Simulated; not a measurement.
**InH4+ (singlet): one geometry, many settings**

Aim: run InH4+ (singlet) at one geometry under a spread of methods and options, and see what each costs and gives.

Method: the settings change from run to run; program: unnamed code, Gaussian basis.

6 further runs of the same task are left out: 2 that didn't finish, 4 set aside as unsound or not needed. Runs told in other sessions of the task aren't counted.

### 1 The geometry

The geometry is a PBE0/def2-TZVP stationary point (not a proven minimum) of the parent state, kept for this charge and spin. No spin-orbit coupling is included. Elements past krypton take def2 core potentials.

5 atoms, charge 1, spin multiplicity 1.

Atoms are counted from 1 here; the program's logs count them from 0.

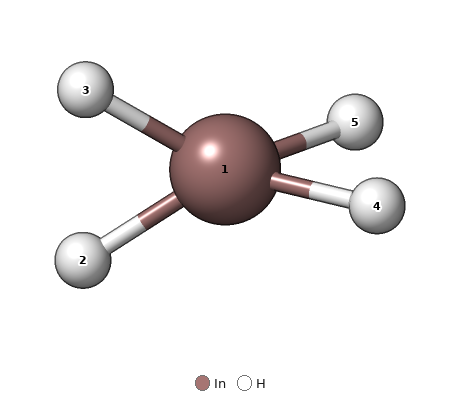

The structure; indium brown, hydrogen white; atoms are numbered from 1 in the order of the file.

### 2 MP2 on UHF/def2-SVP

Contents of in.yaml:

```yaml
crystal:
  periodic: [false, false, false]
  atoms:
    - {symbol: In, position_ang: [0.000000, 0.000000, 0.000000]}
    - {symbol: H, position_ang: [0.701384, 0.715322, 1.492890]}
    - {symbol: H, position_ang: [-0.709117, -0.705291, 1.494010]}
    - {symbol: H, position_ang: [-0.706435, 0.700227, -1.497657]}
    - {symbol: H, position_ang: [0.714168, -0.710258, -1.489243]}
basis:
  gaussian: {orbitals: def2-SVP}
total_charge: 1
magnetization: {spin_polarized: true, initial_magnetization: 0}
correlation: {method: mp2, electrons: outside_noble_gas}
scf: {lower_state_search: full}
```

On the command line:

```console
$ dft run in.yaml --threads 1 --pin off --events-out ev --progress --plain --max-ram 2393MiB
```

Log:

```text
Functional definition: HF
  name "HF"
  cite "Fock, Z. Phys. 61, 126 (1930) doi:10.1007/BF01340294"
  parent pbe
  exchange = exact_x
  correlation = 0
543 factors; integrals over basis functions are off by at most 4.8e-4 eV
mean field evaluation 1: about -5192.8802 eV, gradient 1.2e1 eV
mean field evaluation 2: about -5192.8859 eV, gradient 1.2e1 eV
mean field evaluation 4: about -5194.4830 eV, gradient 6.3e-1 eV
mean field evaluation 8: about -5194.4870 eV, gradient 5.2e-4 eV
mean field evaluation 16: about -5194.4870 eV, gradient 9.3e-6 eV
mean field evaluation 32: about -5198.1680 eV, gradient 6.4e0 eV
mean field evaluation 64: about -5198.9518 eV, gradient 2.9e-1 eV
mean field evaluation 96: about -5194.4870 eV, gradient 3.6e-2 eV
mean field evaluation 128: about -5198.9540 eV, gradient 3.0e-3 eV
mean field evaluation 160: about -5198.0767 eV, gradient 3.4e0 eV
mean field -5198.95402964 eV, -191.0580366118 hartree, gradient 9.7e-7 eV, S^2 1.125295; 11 other end points of the search recorded, 0 dependent functions left out
9 core orbitals not correlated: weight in the atoms' cores, before any rotation towards them, 0.995 or more for the frozen orbitals, at most 0.005 for the correlated occupied ones
reference -5198.95402964 eV, -191.0580366118 hartree; 3, 3 occupied and 34, 34 virtual orbitals, 543 factors
second order -1.49444246 eV of doubles, -0.00000000 eV of singles
Total energy: -5200.44847210 eV, -191.1129563592 hartree
```

Run time: 1.4 s. Hardware: 1 thread of Arm Neoverse V1, shared host.

From the report: ⟨S²⟩ of the determinant 1.125 (pure singlet: 0.00). The determinant of MP2 (⟨S²⟩ 1.13) is far from a pure spin state, so its energy mixes those of several spin states; that is harmless only where they are near-degenerate.

### 3 BCCD(T)/def2-SVP

Changes to in.yaml since step 2:

```diff
@@ -11,4 +11,6 @@
 total_charge: 1
-magnetization: {spin_polarized: true, initial_magnetization: 0}
-correlation: {method: mp2, electrons: outside_noble_gas}
-scf: {lower_state_search: full}
+magnetization: {spin_polarized: false}
+hamiltonian: {xc: {name: PBE}}
+correlation: {method: bccd_t, electrons: all}
+accuracy: high
+scf: {lower_state_search: light}
```

Launched as before.

Log, shortened:

```text
Functional definition: PBE
  name "PBE"
  cite "Perdew, Burke & Ernzerhof, Phys. Rev. Lett. 77, 3865 (1996) doi:10.1103/PhysRevLett.77.3865"
  parent pbe
[...]
1125 factors; integrals over basis functions are off by at most 2.2e-9 eV
[...]
mean field -5224.28990954 eV, -191.9891130248 hartree, gradient 1.2e-8 eV, S^2 0.000000; 7 other end points of the search recorded, 0 dependent functions left out; unrestricted orbitals would lower it
[...]
unrestricted determinant -5198.95415485 eV, -191.0580412131 hartree, S^2 1.1253
reference -5195.18521258 eV, -190.9195351394 hartree; 12, 12 occupied and 34, 34 virtual orbitals, 1125 factors
second order -5.16356771 eV of doubles, -0.40193230 eV of singles
cycle   1  -5.64675728 eV  change   -7.1e-1 eV  update   1.4e-1
[...]
cycle  27  -6.77466765 eV  change  -9.6e-10 eV  update  2.3e-10
perturbative correction -0.66938551 eV, -0.0245994638 hartree
WARN: the results are in doubt because among natural orbitals full CI differs from the method by +0.092 eV
Total energy: -5202.62926574 eV, -191.1930990471 hartree
In doubt: among natural orbitals full CI differs from the method by +0.092 eV
```

Wall time 13 s (1 thread of Arm Neoverse V1, shared host).

From the report: correlation -7.4441 eV; largest double amplitude 0.69. Mind the lines of doubt at the end of the log.

### 4 BCCD(T) on UHF/def2-SVP

Changes to in.yaml since step 3:

```diff
@@ -11,6 +11,4 @@
 total_charge: 1
-magnetization: {spin_polarized: false}
-hamiltonian: {xc: {name: PBE}}
-correlation: {method: bccd_t, electrons: all}
+magnetization: {spin_polarized: true, initial_magnetization: 0}
+correlation: {method: bccd_t, electrons: outside_noble_gas}
 accuracy: high
-scf: {lower_state_search: light}
```

Launched as before.

Log, shortened:

```text
Functional definition: HF
  name "HF"
  cite "Fock, Z. Phys. 61, 126 (1930) doi:10.1007/BF01340294"
  parent pbe
[...]
1125 factors; integrals over basis functions are off by at most 2.2e-9 eV
[...]
mean field -5198.95415485 eV, -191.0580412131 hartree, gradient 1.5e-8 eV, S^2 1.125297; 7 other end points of the search recorded, 0 dependent functions left out
determinant -5198.95415485 eV, -191.0580412131 hartree, with singles and doubles -5201.13913821 eV, -191.1383378706 hartree
determinant -5194.48708637 eV, -190.8938794741 hartree, with singles and doubles -5198.50689167 eV, -191.0416045943 hartree
9 core orbitals not correlated: weight in the atoms' cores, before any rotation towards them, 0.995 or more for the frozen orbitals, at most 0.005 for the correlated occupied ones
reference -5198.95415485 eV, -191.0580412131 hartree; 3, 3 occupied and 34, 34 virtual orbitals, 1125 factors
second order -1.49444794 eV of doubles, -0.00000000 eV of singles
cycle   1  -2.15339304 eV  change   -1.5e-1 eV  update   2.2e-2
[...]
cycle  25  -2.16297028 eV  change  -3.6e-11 eV  update  6.6e-10
perturbative correction -0.04317149 eV, -0.0015865228 hartree
Total energy: -5201.16029661 eV, -191.1391154275 hartree
```

Wall time 4.5 s (1 thread of Arm Neoverse V1, shared host).

From the report: ⟨S²⟩ of the determinant 1.125 (pure singlet: 0.00); correlation -2.2061 eV; largest double amplitude 0.06. The determinant of BCCD(T) (⟨S²⟩ 1.13) is far from a pure spin state, so its energy mixes those of several spin states; that is harmless only where they are near-degenerate.

### 5 CCSD(T) on RHF/def2-SVP

Changes to in.yaml since step 4:

```diff
@@ -11,4 +11,5 @@
 total_charge: 1
-magnetization: {spin_polarized: true, initial_magnetization: 0}
-correlation: {method: bccd_t, electrons: outside_noble_gas}
-accuracy: high
+magnetization: {spin_polarized: false}
+correlation: {method: ccsd_t, electrons: outside_noble_gas}
+scf: {lower_state_search: off}
+output: {forces: true}
```

Same command.

Log, shortened:

```text
Functional definition: HF
  name "HF"
  cite "Fock, Z. Phys. 61, 126 (1930) doi:10.1007/BF01340294"
  parent pbe
[...]
543 factors; integrals over basis functions are off by at most 4.8e-4 eV
[...]
mean field -5195.69384735 eV, -190.9382271223 hartree, gradient 8.9e-6 eV, S^2 0.000000; 1 other end points of the search recorded, 0 dependent functions left out; unrestricted orbitals would lower it
9 core orbitals not correlated: weight in the atoms' cores, before any rotation towards them, 0.995 or more for the frozen orbitals, at most 0.004 for the correlated occupied ones
reference -5195.69384735 eV, -190.9382271223 hartree; 3, 3 occupied and 34, 34 virtual orbitals, 543 factors
second order -3.24155129 eV of doubles, -0.00000000 eV of singles
cycle   1  -3.77001991 eV  change   -8.9e-1 eV  update   1.5e-1
[...]
cycle  16  -4.98848472 eV  change   -1.3e-7 eV  update   3.8e-7
perturbative correction -0.52677758 eV, -0.0193587190 hartree
WARN: these amplitudes may be one of several solutions (largest doubles amplitude 0.72, level shift 1.76 eV)
[...]
WARN: the results are in doubt because the forces break the atoms' symmetry
Total energy: -5201.20910964 eV, -191.1409092733 hartree
Atom 0 at     0.000000     0.000000     0.000000 Å, force    -0.000000     0.000000     0.000005 eV/Å
Atom 1 at     0.701384     0.715322     1.492890 Å, force     0.028090     0.523262     0.512653 eV/Å
Atom 2 at    -0.709117    -0.705291     1.494010 Å, force    -0.030753    -0.519808     0.516003 eV/Å
Atom 3 at    -0.706435     0.700227    -1.497657 Å, force    -0.031812     0.519585    -0.516167 eV/Å
Atom 4 at     0.714168    -0.710258    -1.489243 Å, force     0.034475    -0.523040    -0.512494 eV/Å
Dipole moment:     0.000000    -0.000000    -0.000000 e Å
In doubt: the forces break the atoms' symmetry
Checks for a lower state left out: starts, cluster_reference, orbital_swaps, neighbouring_geometries, increment
```

Run time: 1.4 s. Hardware: 1 thread of Arm Neoverse V1, shared host.

From the report: correlation -5.5153 eV; T1 0.053; largest double amplitude 0.72. Mind the lines of doubt at the end of the log.

### 6 BCCD/def2-SVP

Changes to in.yaml since step 5:

```diff
@@ -11,5 +11,5 @@
 total_charge: 1
-magnetization: {spin_polarized: false}
-correlation: {method: ccsd_t, electrons: outside_noble_gas}
-scf: {lower_state_search: off}
+magnetization: {spin_polarized: true, initial_magnetization: 0}
+hamiltonian: {xc: {name: B3LYP}}
+correlation: {method: bccd, electrons: outside_noble_gas}
 output: {forces: true}
```

The command is unchanged.

Log, shortened:

```text
Functional definition: B3LYP
  name "B3LYP"
  cite "Stephens, Devlin, Chabalowski & Frisch, J. Phys. Chem. 98, 11623 (1994) doi:10.1021/j100096a001"
  cite "Becke, Phys. Rev. A 38, 3098 (1988) doi:10.1103/PhysRevA.38.3098"
  cite "Lee, Yang & Parr, Phys. Rev. B 37, 785 (1988) doi:10.1103/PhysRevB.37.785"
  cite "Vosko, Wilk & Nusair, Can. J. Phys. 58, 1200 (1980) doi:10.1139/p80-159"
[...]
543 factors; integrals over basis functions are off by at most 4.8e-4 eV
[...]
mean field -5227.39180418 eV, -192.1031055501 hartree, gradient 1.0e-6 eV, S^2 1.039279; 5 other end points of the search recorded, 0 dependent functions left out
9 core orbitals not correlated: weight in the atoms' cores, before any rotation towards them, 0.995 or more for the frozen orbitals, at most 0.005 for the correlated occupied ones
reference -5198.48465659 eV, -191.0407874701 hartree; 3, 3 occupied and 34, 34 virtual orbitals, 543 factors
second order -1.72505530 eV of doubles, -0.21857107 eV of singles
cycle   1  -2.29612063 eV  change   -3.5e-1 eV  update   5.2e-2
[...]
cycle  13  -2.49431311 eV  change   -3.7e-6 eV  update   1.5e-6
WARN: the results are in doubt because among natural orbitals full CI differs from the method by -0.090 eV
[...]
Total energy: -5200.97896969 eV, -191.1324517860 hartree
Atom 0 at     0.000000     0.000000     0.000000 Å, force     0.000000     0.000000     0.000004 eV/Å
Atom 1 at     0.701384     0.715322     1.492890 Å, force     0.194121     0.197713     0.368678 eV/Å
Atom 2 at    -0.709117    -0.705291     1.494010 Å, force    -0.196031    -0.195236     0.368988 eV/Å
Atom 3 at    -0.706435     0.700227    -1.497657 Å, force    -0.195519     0.193836    -0.369999 eV/Å
Atom 4 at     0.714168    -0.710258    -1.489243 Å, force     0.197429    -0.196314    -0.367671 eV/Å
Dipole moment:    -0.000000     0.000000     0.000000 e Å
In doubt: among natural orbitals full CI differs from the method by -0.090 eV
```

Wall time 10 s (1 thread of Arm Neoverse V1, shared host).

From the report: ⟨S²⟩ of the determinant 1.039 (pure singlet: 0.00); correlation -2.4943 eV; largest double amplitude 0.07. The determinant of BCCD (⟨S²⟩ 1.04) is far from a pure spin state, so its energy mixes those of several spin states; that is harmless only where they are near-degenerate. The program marks this result as in doubt; its last lines say why.

(Part 1 of 2 ends here.)
